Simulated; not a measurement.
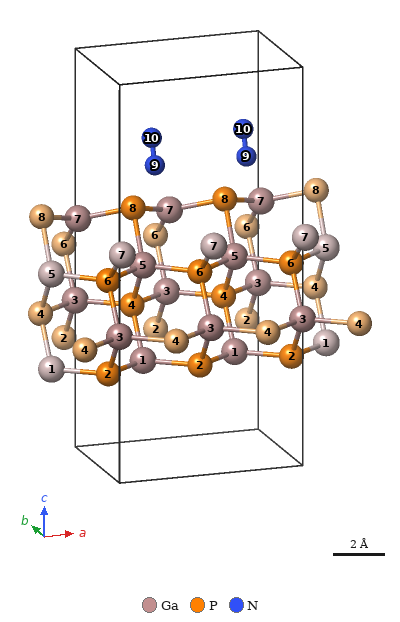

The structure (ball-and-stick view of the 2 × 1 repeat of the cell, with the vacuum cut short, seen slightly off an axis; neighbours outside the cell are drawn fainter; atoms are numbered from 1 in the order of the input). Near neighbours in the crystal (not all of them lie inside the picture): Ga has 3 P at 2.31 to 2.36 Å; P has 3 Ga at 2.33 to 2.37 Å; Ga has 4 P at 2.35 to 2.43 Å; P has 4 Ga at 2.31 to 2.43 Å; N has 1 N at 1.10 Å.

## Run report: Ga2P2N, single-point calculation

The run: single-point calculation of Ga2P2N (slab, 10 atoms in the cell). Method and program: DFT PBE+D3(BJ), scalar-relativistic, plane waves, PAW, no spin polarisation.

The structure derives from an entry of the Crystallography Open Database. It belongs to a series of runs on one base structure; here: N2 at a hollow P-Ga-Ga site. Figures and captions count atoms from 1; the log counts them from 0 in places.

What the program printed
```
Engine: dft, x86_64-unknown-linux-gnu
Pseudopotentials: kind: paw
Pseudopotential: Ga, paw, valence charge 13, recommended cutoff 420 eV (normal), Ga.paw
Pseudopotential: P, paw, valence charge 5, recommended cutoff 420 eV (normal), P.paw
Pseudopotential: N, paw, valence charge 5, recommended cutoff 420 eV (normal), N.paw
Functional definition: PBE
  parameter kappa = 0.804
  parameter beta = 0.06672455060314922
  exchange = pbe_x(kappa = kappa, mu = beta*pi^2/3)
  correlation = pbe_c(beta = beta)
Crystal: 10 atoms, lattice volume = 516.788 Å³
Basis set: ecut = 420 eV, 10105 PW (Γ), exchange–correlation on 54×80×360 points (8 copies of the dense FFT grid, shifted against one another)
Bands: 51, of which v1, the nominal top of the filled ones, is band 41 counted from 1 (40 counted from 0)
Symmetry: 2 space group operations
Space group: Pm (ITA 6), of the structure as read, at distance tolerance 8.0e-5 Å
k-points: 48 of 165 (time reversal used)
Non-local potential: Ga, projectors of the file, l = 0: 2, l = 1: 2, l = 2: 3, l = 3: 1
Non-local potential: P, projectors of the file, l = 0: 2, l = 1: 2, l = 2: 2
Non-local potential: N, projectors of the file, l = 0: 2, l = 1: 2, l = 2: 1
PAW form: soft (Blöchl's): semilocal exchange-correlation on the pseudo side does not see the compensation charge
PAW one-centre angular grid: Ga, 590 points (default); XC on 64 Gauss nodes
PAW one-centre angular grid: P, 110 points (default); XC on 64 Gauss nodes
PAW one-centre angular grid: N, 110 points (default); XC on 64 Gauss nodes
Initial density: read from a saved state, or passed on in memory by an earlier SCF of this step, an earlier step, the calling program or the single point that the run made first
Stability of the state it starts from, as read at its close in the unpolarized treatment: not read negative (Ritz values of 1 − χ₀K, real part plus size of imaginary part, from 1.0 to 1.1, by its mixing steps under the symmetry group of the SCF that read it)
Initial wavefunctions: pseudopotential atomic-orbital guess
Functional: x = pbe(κ = 0.804, μ = 0.2195149727645171), c = pbe(β = 0.06672455060314922)
iter 1 solved again at ethr=1.16e-6 eV; its pass at ethr=3.10e-3 eV (dr2=9.53e-4 eV) is discarded
SCF iter   1: F=—  HF=-18925.522820 eV  |F-HF|=—  |Δ(HF+E_count)|=         —  Δρ=6.14e-5  dr2=1.79e-5  ethr=1.16e-6  p=-0.018 e·Å  D=-6.33e-3 V/Å  ΔV_dip=0.16 eV  dr2_dipole=3.59e-7  V_vac-E_F(+/−)=4.74/4.59 eV  ⟨swp⟩=3.9  Hψ=18735  notcnv=0
efield: sawtooth ramp at fractional position 0.9800 (handed on by an earlier solve), width 0.0400; the density the first Hamiltonian is built on has a dipole p = -0.018 e·Å; the dipole correction subtracts the counter field D = -6.33e-3 V/Å, which shifts the + side's vacuum level by +0.16 eV against the − side's; the planar-averaged density in the ramp window peaks in size at 5.0e-6 e/Å³
preconditioner: auto → Resta (q_TF=auto, 2.007 Å⁻¹)  ε∞=2.3  [insulator: Δε(μ)=0.893 eV  Ē_g=13.005 eV  σ=0.050 eV  W_gap=1.00  n_scr=62 (ndim 8)  ℏωp=14.6 eV  f_vac=0.561  D(μ)=0.00/eV (n_scr^D=0)  ε∞_Penn≈2.3  vacuum switching on, ρ_ref=1.2e-2 e/Å³]
SCF iter   2: F=—  HF=-18925.522601 eV  |F-HF|=—  |Δ(HF+E_count)|=   2.19e-4  Δρ=3.03e-5  dr2=6.20e-6  ethr=2.18e-8  p=-0.018 e·Å  D=-6.45e-3 V/Å  ΔV_dip=0.16 eV  dr2_dipole=1.01e-6  V_vac-E_F(+/−)=4.75/4.59 eV  ⟨swp⟩=2.0  Hψ=3362  notcnv=0
SCF iter   3: F=—  HF=-18925.522602 eV  |F-HF|=—  |Δ(HF+E_count)|=   8.26e-7  Δρ=1.68e-5  dr2=1.43e-5  ethr=7.56e-9  p=-0.018 e·Å  D=-6.22e-3 V/Å  ΔV_dip=0.15 eV  dr2_dipole=5.58e-6  V_vac-E_F(+/−)=4.74/4.59 eV  ⟨swp⟩=2.0  Hψ=2849  notcnv=0  recentre
SCF iter   4: F=—  HF=-18925.522600 eV  |F-HF|=—  |Δ(HF+E_count)|=   1.60e-6  Δρ=4.36e-6  dr2=4.57e-7  ethr=7.56e-9  p=-0.018 e·Å  D=-6.41e-3 V/Å  ΔV_dip=0.16 eV  dr2_dipole=1.15e-7  V_vac-E_F(+/−)=4.75/4.59 eV  ⟨swp⟩=2.0  Hψ=2740  notcnv=0
SCF iter   5: F=-18925.522600 eV  HF=-18925.522600 eV  |F-HF|=2.55e-11  |Δ(HF+E_count)|=   3.71e-8  Δρ=1.90e-6  dr2=2.75e-8  ethr=1.22e-10  p=-0.018 e·Å  D=-6.38e-3 V/Å  ΔV_dip=0.16 eV  dr2_dipole=2.63e-10  V_vac-E_F(+/−)=4.75/4.59 eV  ⟨swp⟩=19.3  Hψ=22374  notcnv=0
SCF 1 converged in 5 iterations: F = -18925.522600 eV  dr2 = 2.75e-8
  greatest PAW one-centre occupation: 0.995 electrons in one spin orbital (limit 2), on the Ga atom at site 6 (counted from 0), in its partial waves of l = 2
```

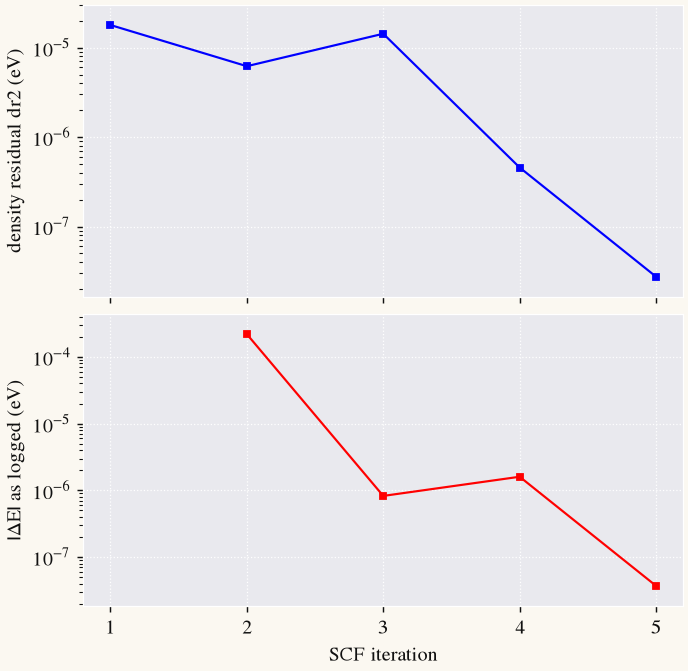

Convergence of the self-consistent field: density residual dr2 and size of the energy change against the SCF iteration. The residual comes down, with one marked jump up, by a factor of about 2.5, at step 3.

```
NSCF: frozen V_eff on 1 k-points
efield: sawtooth ramp at fractional position 0.9800 (kept from the solve that this one continues, or follows in the run), width 0.0400; the density the first Hamiltonian is built on has a dipole p = -0.018 e·Å; the dipole correction subtracts the counter field D = -6.38e-3 V/Å, which shifts the + side's vacuum level by +0.16 eV against the − side's; the planar-averaged density in the ramp window peaks in size at 5.0e-6 e/Å³
WARN: The output density's exchange-correlation potential varies sharply where the density is thin. Do not read a vacuum level from v_tot or v_xc, or from such a field of the output density. On a cell that repeats whose density bears no net charge and no dipole along the vacuum's axis use v_es (v_loc + v_h of the components); under efield.dipole_correction with no amplitude use v_es + v_field, which holds any external_charges[].barrier, or the levels of the report's work_function block, which leave it out; under a non-zero efield.amplitude the vacuum is tilted and has no level; on a cell that repeats and bears such a dipole with no correction it is tilted too, and efield.dipole_correction with no amplitude gives each side of its ramp a level where efield: is served; in a cell that repeats whose density bears a net charge (total_charge, or a fill off its count) it is curved and has none; of a slab under crystal.periodic whose density bears no net charge use v_es, which has a level on each side, short of where the two are joined; of another it falls or rises all the way out and has none; of a slab beside external_charges read slab_vacuum_level instead, which it has where they leave it neutral. The grid or the basis barely resolves most such structure, and the values can differ between equally converged runs; as a rule a tighter scf.convergence.dr2_threshold does not remove it. Where the density itself ripples (under the LDA too) a higher basis.ecutwfc lessens it. The files hold the spikes' plane waves up to the density's cutoff. Files: v_tot_of_output_density and the like, and their columns of v_z.tsv (output.write_potential); v_xc_of_output_density and the like, and their columns of v_comp_z.tsv (output.write_potential_components). Measured: with its Gaussian average of σ = 0.25 Å subtracted twice, the exchange-correlation potential is over 0.1 eV at 914 of the grid points where the equally averaged density (valence and model cores) is under 1e-3 e/Å³, and 0.973 eV at the most among them, at an averaged density of 1.0e-3 e/Å³. The input density's (outcome.potential() and, of a run that writes arrays, v_tot and v_xc) is over 0.1 eV, so measured, at 879 points of its own thin density, 0.971 eV at the most. See output.write_potential in the manual, Limitations
SCF converged after 5 iterations
Free energy (F): -18925.522600 eV
Harris-Foulkes:  -18925.522600 eV  (|F-HF|=2.55e-11)
Internal energy: -18925.522600 eV  (E = F + TS)
E sigma→0 (E₀):  -18925.522600 eV
Fermi energy:    -0.463818 eV
Dipole field:    D = -0.006396 V/Å  (p = -0.018267 e·Å, saw-weighted, corrected)
Work function:   Φ+ = 4.7473 eV   Φ− = 4.5899 eV
Levels:          The Fermi level and band energies are counted from a zero that moves with the ramp; work functions are not
--- Per-component energies (eV) ---
  E_band       = -905.341028
  E_kinetic    = 988.685141
  E_local      = -54143.839857  (includes V_loc(G=0)·N_el)
  E_nonlocal   = 1929.569850
  E_hartree    = 26323.257002
  E_xc         = -634.401499
  E_vxc        = -616.165490  (∫ρ·V_xc dr)
  E_paw        = -10485.543816  (= ΣΔE_a)
  E_vpaw       = -1710.253586  (= ΣTr[D̂ρ^β])
  E_aug_tail   = -0.000238  (compensation charges beyond the density's cutoff)
  E_efield     = 0.000058  (sawtooth field / dipole correction)
  E_vefield    = 0.160319  (∫n·V_field dr)
  E_ewald      = 17098.668720
  E_disp       = -1.917962  (pairwise vdW)
  E_smearing   = -0.000000  (= −TS)
  E_closure    = 0.000000  (closes the sum)
  Σ components = -18925.522600   (vs F -18925.522600, Δ=0.00e0)
--- Forces (eV/Å), atoms counted from 1 ---
  atom   1  Ga     0.00000000    -1.15835965     1.41282655
  atom   2  P      0.00000000     0.32337172    -1.36992908
  atom   3  Ga     0.00000000     0.35668678     0.13238636
  atom   4  P      0.00000000     0.47355773    -0.17563341
  atom   5  Ga     0.00000000    -0.00103553    -0.00840489
  atom   6  P      0.00000000    -0.00075832     0.00151451
  atom   7  Ga     0.00000000     0.00463230    -0.00023744
  atom   8  P      0.00000000     0.00213883     0.00886998
  atom   9  N      0.00000000     0.00571889     0.02064848
  atom  10  N      0.00000000    -0.00603705    -0.02199230
  max |Σ_I F_I| component: 8.43e-5 eV/Å
--- Band table (eV; the first three rows and the last of 48) ---
  k-point 0: bands = ["-24.0946", "-15.6489", "-15.5683", "-15.5482", "-15.5461", "-15.5094", "-15.5073", "-15.4796", "-15.4540", "-15.4525", "-15.4106", "-15.4008", "-15.3989", "-15.3632", "-15.3496", "-15.3400", "-15.3296", "-15.3120", "-15.2777", "-15.2308", "-15.2291", "-12.8969", "-11.7646", "-10.5950", "-10.1832", "-9.5065", "-7.5256", "-7.3647", "-7.2859", "-6.3327", "-6.2386", "-4.7524", "-4.0794", "-3.5408", "-3.2130", "-2.8735", "-2.3393", "-1.8218", "-1.3712", "-1.0755", "-0.9089", "0.2042", "1.0209", "1.4696", "1.9342", "1.9822", "2.3346", "2.3610", "2.7308", "3.2342", "3.5416"]
  k-point 1: bands = ["-24.0946", "-15.6498", "-15.5681", "-15.5486", "-15.5456", "-15.5080", "-15.5071", "-15.4797", "-15.4537", "-15.4526", "-15.4112", "-15.4013", "-15.3989", "-15.3632", "-15.3494", "-15.3406", "-15.3296", "-15.3127", "-15.2778", "-15.2307", "-15.2290", "-12.8633", "-11.7420", "-10.6270", "-10.2766", "-9.5082", "-7.5270", "-7.3646", "-7.1753", "-6.3865", "-6.2508", "-4.8271", "-3.9893", "-3.4708", "-3.1813", "-2.9053", "-2.3209", "-1.7947", "-1.3927", "-1.0837", "-0.9762", "0.2707", "1.0377", "1.4547", "1.8755", "2.0011", "2.3303", "2.3603", "2.6376", "3.2248", "3.6197"]
  k-point 2: bands = ["-24.0945", "-15.6521", "-15.5676", "-15.5494", "-15.5448", "-15.5067", "-15.5042", "-15.4797", "-15.4530", "-15.4530", "-15.4130", "-15.4028", "-15.3983", "-15.3633", "-15.3493", "-15.3417", "-15.3296", "-15.3147", "-15.2779", "-15.2304", "-15.2288", "-12.7634", "-11.6768", "-10.7534", "-10.4789", "-9.5116", "-7.5319", "-7.3644", "-6.9056", "-6.5112", "-6.2571", "-5.0344", "-3.6938", "-3.4451", "-3.0871", "-2.9000", "-2.2678", "-1.7433", "-1.4632", "-1.1513", "-1.0411", "0.3287", "1.0645", "1.4488", "1.7936", "2.0241", "2.2779", "2.3589", "2.5610", "3.1953", "3.7594"]
  k-point 47: bands = ["-24.0776", "-15.6276", "-15.5582", "-15.5459", "-15.5440", "-15.5283", "-15.5141", "-15.5043", "-15.4950", "-15.4273", "-15.4041", "-15.3883", "-15.3868", "-15.3640", "-15.3533", "-15.3299", "-15.3166", "-15.3145", "-15.2917", "-15.2445", "-15.2098", "-10.9851", "-10.8849", "-10.1659", "-9.8653", "-9.4455", "-7.7045", "-7.4961", "-7.4452", "-7.1501", "-6.9766", "-6.8477", "-6.1459", "-4.0586", "-3.8758", "-3.6331", "-3.2407", "-2.5725", "-2.2907", "-1.8685", "-1.2138", "-0.0149", "0.8971", "1.8344", "2.1322", "2.4330", "2.6778", "3.0290", "3.6665", "3.8077", "3.9993"]
--- Band densities, each state counted as filled ---
  window                                       electrons  max residual (eV)  cut levels
  e_range: [-2.45, -1.65]                       4.315152             3.5e-9           0
  e_range: [-1.65, -1.05]                       2.800000             3.5e-9           0
  e_range: [-1.05, -0.7]                        0.424242             3.4e-9           0
  e_range: [-0.7, 0]                            2.012121             3.4e-9           0
  e_range: [0, 0.7]                             1.369697             3.0e-6           0
  e_range: [0.7, 1.05]                          0.775758             3.5e-6           0
  e_range: [1.05, 1.65]                         1.054545             3.0e-6           0
  e_range: [1.65, 2.25]                         1.878788             3.4e-6           0
```

File band_densities.tsv
```
# window	n_electrons	max_residual_ev	n_cut_levels
# fermi_ev = -0.463818
# range_zeros_ev = -0.463818
# range_zeros_ev: from where a range's energies are measured, in spin up and in spin down where the run solves two channels
e_range_-2.45_-1.65	4.315152	3.517e-9	0
e_range_-1.65_-1.05	2.800000	3.519e-9	0
e_range_-1.05_-0.7	0.424242	3.380e-9	0
e_range_-0.7_0	2.012121	3.449e-9	0
e_range_0_0.7	1.369697	2.954e-6	0
e_range_0.7_1.05	0.775758	3.510e-6	0
e_range_1.05_1.65	1.054545	3.013e-6	0
e_range_1.65_2.25	1.878788	3.361e-6	0
```

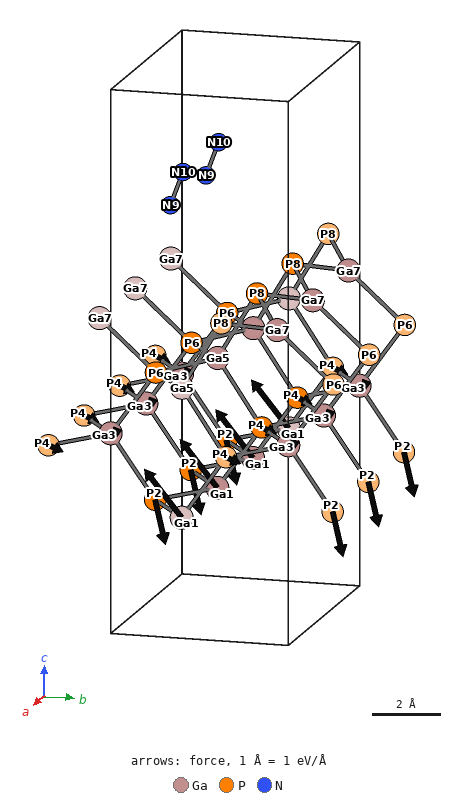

Forces on the atoms as black arrows (ball-and-stick view of the 2 × 1 repeat of the cell, with the vacuum cut short, seen slightly off an axis; neighbours outside the cell are drawn fainter; atoms are numbered from 1 in the order of the input); the smallest are left out. The largest act on Ga1 (1.83 eV/Å); P2 (1.41 eV/Å). The geometry is not a stationary point of this energy.

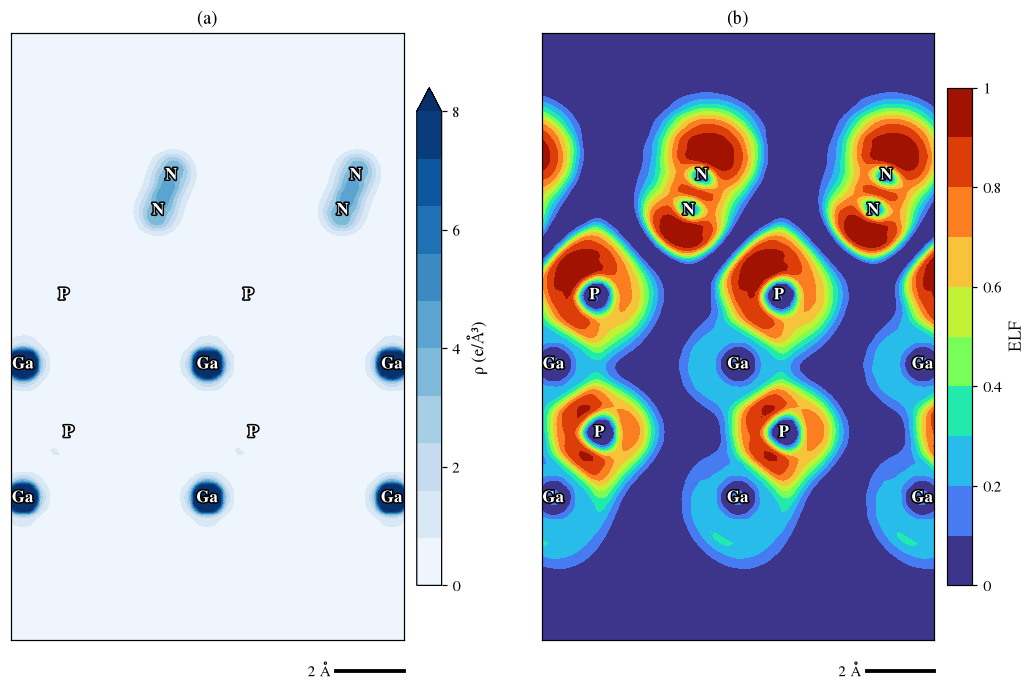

(a) valence charge density (pseudo); (b) ELF on the (100) plane of the calculation cell, a cut from vacuum to vacuum. The section cuts through Ga, P and N sites. N–N (1.10 Å): the density is about 4.7 e/Å³ at the midpoint, a local maximum along the line; the ELF peaks at about 0.85 between the atoms (inside overlapping PAW spheres, so only a guide); a multiple bond by its length, whose ELF region spreads away from the axis. Ga–P (2.36 Å): ρ at the midpoint is about 0.54 e/Å³; the ELF is about 0.75 at the midpoint. Ga–P (2.43 Å): ρ at the midpoint is about 0.47 e/Å³; the ELF is about 0.75 at the midpoint. The density dies away to nearly zero in the vacuum. The fields are those of the smooth PAW valence density.

This output came from the following input.

The input
```yaml
crystal:
  lattice:
    - [3.85408551, 0.0, 0.0]
    - [0.0, 5.4505, 0.0]
    - [0.0, 0.0, 24.6011280734]
  atoms:
    - { symbol: Ga, position: [0.5, 0.5, 0.3658368825] }
    - { symbol: P, position: [0.0, 0.25, 0.3658368825] }
    - { symbol: Ga, position: [0.0, 0.0, 0.444168356] }
    - { symbol: P, position: [0.5, 0.75, 0.444168356] }
    - { symbol: Ga, position: [0.5, 0.5015991971, 0.5263048442] }
    - { symbol: P, position: [0.0, 0.2545407607, 0.5230311487] }
    - { symbol: Ga, position: [0.0, -0.062652875, 0.585599822] }
    - { symbol: P, position: [0.5, 0.7236888751, 0.6092839437] }
    - { symbol: "N", position: [0.5, 0.2356226781, 0.7111757754] }
    - { symbol: "N", position: [0.5, 0.3064043267, 0.7531587652] }
basis:
  ecutwfc: 420.0
  fft_grid_basis: typed
kpoints:
  mp_grid: { grid: [15, 11, 1] }
hamiltonian:
  xc: pbe
  dispersion: d3bj
scf:
  occupations: { method: gaussian, width: 0.05 }
output:
  forces: true
  eigenvalues: true
  band_densities:
    - { e_range: [-2.45, -1.65] }
    - { e_range: [-1.65, -1.05] }
    - { e_range: [-1.05, -0.7] }
    - { e_range: [-0.7, 0.0] }
    - { e_range: [0.0, 0.7] }
    - { e_range: [0.7, 1.05] }
    - { e_range: [1.05, 1.65] }
    - { e_range: [1.65, 2.25] }
  band_residual_tolerance: 1.0e-05
  write_potential: true
  elf: true
  write_density: true
  volumetric_format: npy
efield:
  axis: 3
  dipole_correction: true
  ramp_width: 0.04
checkpoint:
  read: start.run
  write: ck
  compress: false
  write_wavefunctions: false
  write_every: 100000
```

Command:
```bash
dft run input.yaml --threads 2 --pin off --max-ram 4423MiB --backend cpu --events-out ev --progress --plain --runs-dir out
```

Key numbers

```csv
quantity,value
outcome,converged
electrons treated,82
free energy,−18925.5226 eV
"work function, top face",4.75 eV
"work function, bottom face",4.59 eV
Fermi energy,−0.464 eV
gap on the k-point mesh,0.89 eV
work function (upper face),4.75 eV
largest force (length of the vector),1.827 eV/Å
hardware,"2 threads of AMD EPYC (Zen 5), 32 GiB of memory available, shared host"
wall time,30 s (CPU time 59 s)
peak memory,1.3 GiB
```

Remarks

The program warns: the exchange-correlation potential is rough where the density is thin.
